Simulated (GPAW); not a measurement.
# How ZnSe (Stilleite) absorbs and reflects light

Wanted: where ZnSe (Stilleite) starts to absorb, how strongly, and its refractive index.

Method: DFT, PBE, plane-wave PAW (GPAW data sets), scalar-relativistic, RPA, optical limit, in GPAW 26.7.0.

## (1) The structure

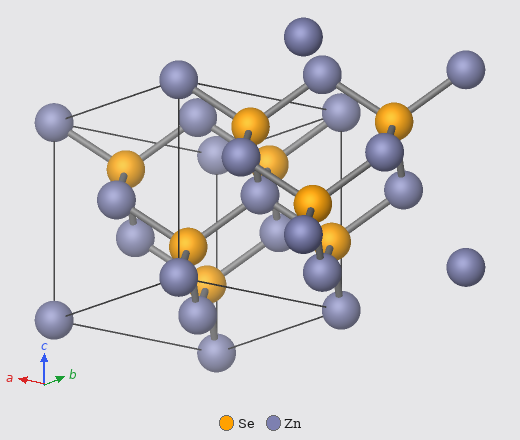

Start, viewed from a free direction; selenium orange, zinc blue. 1×2×1 cells are drawn. This picture shows the conventional cell, with its axes. Bonds to atoms that aren't drawn are left out. Some periodic images of atoms are drawn too.

As a file:

```
Se Zn
1.0
     0.00000    2.83380    2.83380
     2.83380    0.00000    2.83380
     2.83380    2.83380    0.00000
Se Zn
1 1
Cartesian
  4.2507 4.2507 4.2507
  0.0000 0.0000 0.0000
```

## (2) Dielectric function, RPA

Transitions between filled and empty bands, summed over the zone, give the optical response, so mesh, band count and broadening shape it.

The induced potential is part of this response.

File df.py:

```python
from gpaw.response.df import DielectricFunction

df = DielectricFunction('full.gpw', frequencies={'type': 'nonlinear', 'domega0': 0.03, 'omega2': 8},
                        ecut=50,
                        eta=0.12,
                        nbands=36,
                        txt='df.txt')
for direction in ['x']:
    df.get_dielectric_function(xc='RPA', direction=direction, filename=f'df_{direction}.csv')
```

The run is started by

```bash
OMP_NUM_THREADS=1 python df.py
```

Numbers of over 12 decimals in the logs are rounded to 6 here.

What it wrote:

```text
Using integrator: PointIntegrator
NonLinearFrequencyDescriptor(from 0.000 to 53.489 eV, 474 points)
Nonperiodic BCs:  [False False False]
Using integrator: PointIntegrator
NonLinearFrequencyDescriptor(from 0.000 to 53.489 eV, 474 points)
Nonperiodic BCs:  [False False False]

Calculating chi0 body with:
    Ground state adapter containing:
    Number of spins: 1
    Number of kpoints: 1331
    Number of irreducible kpoints: 56
    Number of completely occupied states: 9
    Number of partially occupied states: 9

    Linear response parametrization:
    q_c: [0.0, 0.0, 0.0]
    Number of frequency points: 474
    Planewave cutoff: 50.0
    Number of bands: 36
    Number of planewaves: 27
    Broadening (eta): 0.12

Integrating chi0 body.

Symmetries of q_c:
    Direct symmetries (Uq -> q): 24
    Indirect symmetries (TUq -> q): 24
In total 48 allowed symmetries.

56 groups of equivalent kpoints. 95.792637% reduction.

Integral kind: spectral function

Calculating chi0 optical extensions with:
    Ground state adapter containing:
    Number of spins: 1
    Number of kpoints: 1331
    Number of irreducible kpoints: 56
    Number of completely occupied states: 9
    Number of partially occupied states: 9

    Linear response parametrization:
    Number of frequency points: 474
    Planewave cutoff: 50.0
    Number of bands: 36
    Number of planewaves: 27
    Broadening (eta): 0.12
Integrating chi0 head and wings.

Symmetries of q_c:
    Direct symmetries (Uq -> q): 24
    Indirect symmetries (TUq -> q): 24
In total 48 allowed symmetries.

56 groups of equivalent kpoints. 95.792637% reduction.

Integral kind: spectral function wings
```

Wall time 12 s (1 thread of Arm Neoverse V1, shared host); peak memory 0.24 GiB.

This step gave:

| Quantity | Value |
| --- | --- |
| electronic dielectric constant ε∞, mean over x, y and z (by symmetry where fewer were run) | 6.992 |
| main peak of Im epsilon, first axis | 5.366 eV |

Some rows of df_x.csv (energy; Re and Im without local fields; Re and Im with them):

```text
0.000000, 7.710922, 0.000000, 6.992302, -0.000000
0.429336, 7.804257, 0.055859, 7.081447, 0.053546
0.878195, 8.184276, 0.186974, 7.448909, 0.183143
1.347938, 7.834279, 1.347660, 7.054309, 1.363450
1.840057, 9.297894, 0.875142, 8.471501, 0.863289
2.356191, 9.038654, 1.381424, 8.099013, 1.358654
2.898142, 9.974181, 2.935362, 8.868438, 2.835402
3.467895, 6.907148, 6.519706, 5.794453, 6.323383
4.067647, 6.288974, 8.835093, 5.280928, 8.343067
4.699832, 9.045161, 7.205638, 7.006528, 6.143592
5.367152, 4.968414, 15.191439, 4.758169, 11.884932
6.072622, -3.603910, 10.721534, -2.527483, 9.649482
6.819608, 1.903629, 6.554370, 1.118804, 4.206642
7.611886, -3.548988, 7.216110, -1.300260, 6.447492
8.453705, -3.105608, 3.841029, -1.918011, 3.848383
9.349861, -1.570727, 2.508266, -1.062692, 2.252098
10.305790, -1.814314, 2.210914, -0.979379, 2.256316
11.327680, -1.106925, 1.304170, -0.741545, 1.374457
12.422601, -0.898408, 0.914702, -0.671188, 1.085126
13.598673, -0.494981, 0.753555, -0.323153, 0.781928
```

The Im ε, E ∥ x has structure finer than the step of the table below, so its rows give means over 1 eV, whole bins alone (the curve runs from 0 to 14.0 eV). Peaks (eV: height): 2.1: 2.88, 3.4: 7.97, 4.0: 8.63, 5.4: 11.9, 7.6: 6.54.

Values under the direct gap are tails of Lorentzian lines. Table of Im ε, E ∥ x by photon energy; means over each step:

```tsv
photon energy (eV)	Im ε, E ∥ x
1	0.521
2	1.37
3	3.78
4	5.99
5	7.90
6	8.58
7	5.18
8	4.70
9	2.84
10	2.12
11	1.57
12	1.34
13	0.945
```

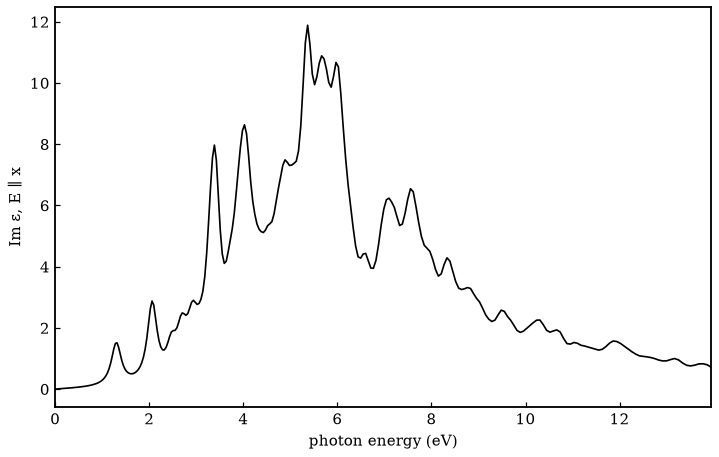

Im ε, E ∥ x, plotted against photon energy.

The Re ε, E ∥ x by photon energy:

```tsv
photon energy (eV)	Re ε, E ∥ x
0	6.99
1	7.65
2	8.75
3	8.92
4	6.89
5	6.05
6	-0.957
7	1.14
8	-1.85
9	-1.73
10	-0.778
11	-0.841
12	-0.692
13	-0.431
```

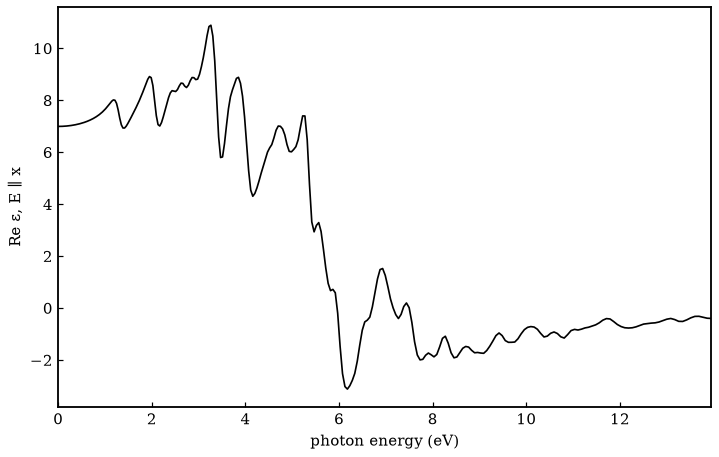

Re ε, E ∥ x against photon energy.

The Im ε, E ∥ x has structure finer than the step of the table below, so its rows give means over 0.5 eV, whole bins alone (the curve runs from 0 to 14.0 eV). Peaks (eV: height): without local fields 3.38: 8.33, 4.02: 9.25, 5.37: 15.2, 7.04: 9.09; with local fields 2.06: 2.88, 3.38: 7.97, 4.02: 8.63, 5.37: 11.9, 7.55: 6.54.

Values under the direct gap are tails of Lorentzian lines. Table of Im ε, E ∥ x by photon energy; means over each step:

```tsv
photon energy (eV)	without local fields	with local fields
0.5	0.0714	0.0688
1.0	0.432	0.431
1.5	0.833	0.834
2.0	1.72	1.72
2.5	1.89	1.85
3.0	3.19	3.04
3.5	6.01	5.70
4.0	7.61	7.08
4.5	6.13	5.49
5.0	9.38	7.51
5.5	13.6	10.7
6.0	10.9	9.39
6.5	5.81	4.62
7.0	7.96	5.44
7.5	7.19	5.86
8.0	4.78	4.32
8.5	3.85	3.69
9.0	2.77	2.84
9.5	2.46	2.36
10.0	2.21	2.02
10.5	1.90	1.99
11.0	1.42	1.52
11.5	1.33	1.34
12.0	1.29	1.45
12.5	0.920	1.08
13.0	0.868	0.954
13.5	0.748	0.814
```

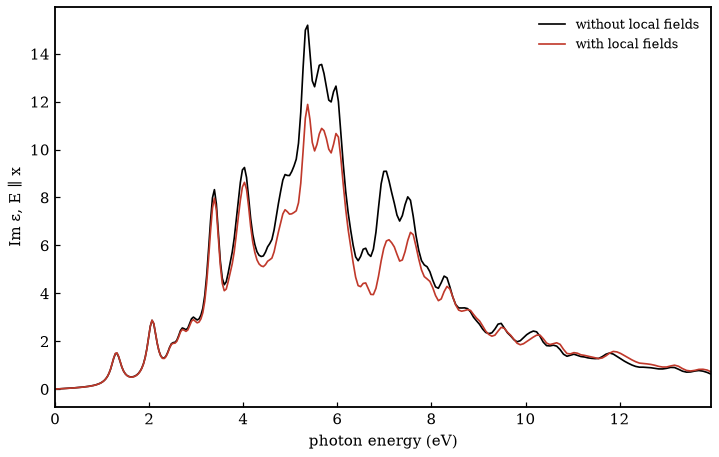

Im ε, E ∥ x, plotted against photon energy.

Values under the direct gap are tails of Lorentzian lines. Loss function −Im 1/ε at q → 0, E ∥ x against energy loss; read off at these points:

```tsv
energy loss (eV)	loss function −Im 1/ε at q → 0, E ∥ x
0.0	0
1.0	0.00501
2.0	0.0286
3.0	0.0320
4.0	0.0710
5.0	0.0812
6.0	0.0934
6.7	0.250
7.0	0.162
8.0	0.195
9.0	0.255
10.0	0.442
11.0	0.507
11.6	0.669
12.0	0.548
13.0	0.890
13.6	1.09
```

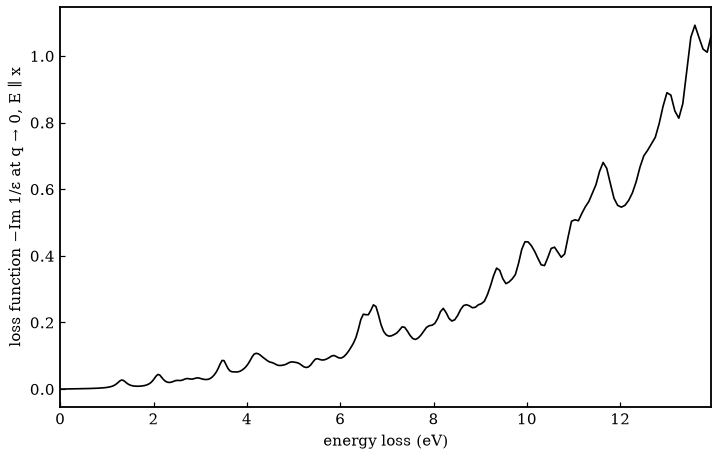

Loss function −Im 1/ε at q → 0, E ∥ x against energy loss.

The refractive index n and extinction k by photon energy:

```tsv
photon energy (eV)	n	k
0	2.64	0
1	2.77	0.0531
2	2.98	0.392
3	3.02	0.463
4	2.99	1.43
5	2.79	1.31
6	2.20	2.41
7	1.90	1.57
8	1.20	1.81
9	0.905	1.60
10	0.813	1.20
11	0.663	1.13
12	0.695	1.08
13	0.542	0.851
```

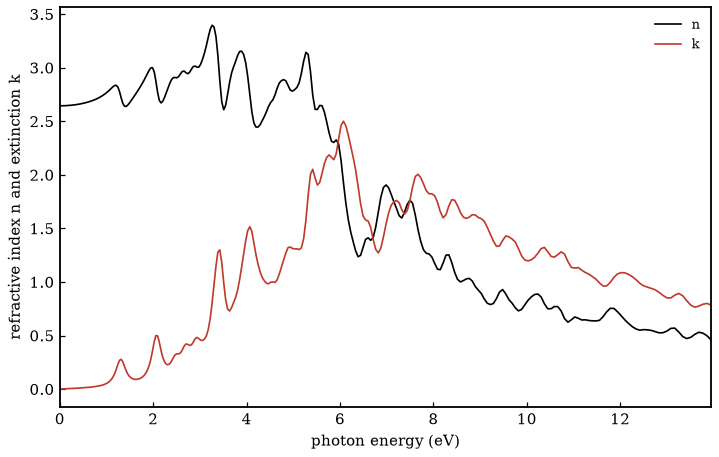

Refractive index n and extinction k against photon energy.

From ε follow the optical constants at some laser and lamp lines:

```tsv
wavelength (nm)	n	k	R (%)	1/α
1064	2.83	0.137	22.9	617 nm
800	2.71	0.099	21.3	644 nm
633	3.00	0.301	25.4	167 nm
532	2.83	0.231	23.1	184 nm
405	3.09	0.455	27.0	71 nm
365	3.04	1.286	32.4	23 nm
308	2.91	1.481	33.4	17 nm
```

Below the direct gap, k and the depth come from the tails of the Lorentzian lines, not from transitions.

Rows near the edge hang on the gap, which this functional as a rule makes too small, and phonon-assisted absorption is left out.

## (3) Summary of results

| Property | Result |
| --- | --- |
| electronic dielectric constant ε∞, mean over x, y and z (by symmetry where fewer were run) (RPA) | 6.99 |
| main peak of Im epsilon, first axis | 5.37 eV |

At this level (PBE, RPA) ZnSe has ε∞ = 6.99 and n = 2.71 at 1550 nm, and Im ε peaks at 5.4 eV. Local fields change the static value along x from 7.71 to 6.99 (-9 %). Distinct maxima of Im ε, read by a parabola through the highest points, lie at 4.02 eV (8.6), 5.37 eV (12), 5.68 eV (11) and 5.98 eV (11). Excitons and phonon-assisted transitions are missing; PBE gaps are as a rule too small, which pulls the onset down and ε∞ up. The sum runs over mesh points, so small or evenly spaced maxima can still be ripples of the mesh. In this version of GPAW the matrix elements of the optical limit are incomplete, which can lower ε − 1 by up to a tenth where first-row anions or d states rule, and shift it by more in d metals.

[Machine, clock and banner lines and Python warnings are left out of the logs.]

[Logs are printed without paths, hosts, clocks, repeated set-up lines and the standing remarks that a program may print on its own settings, such as how far it seeks lower states.]

[Hosts, paths, dates, database ids (printed as entryN), source tags and the programs' standing remarks are cut or masked in the printed files.]
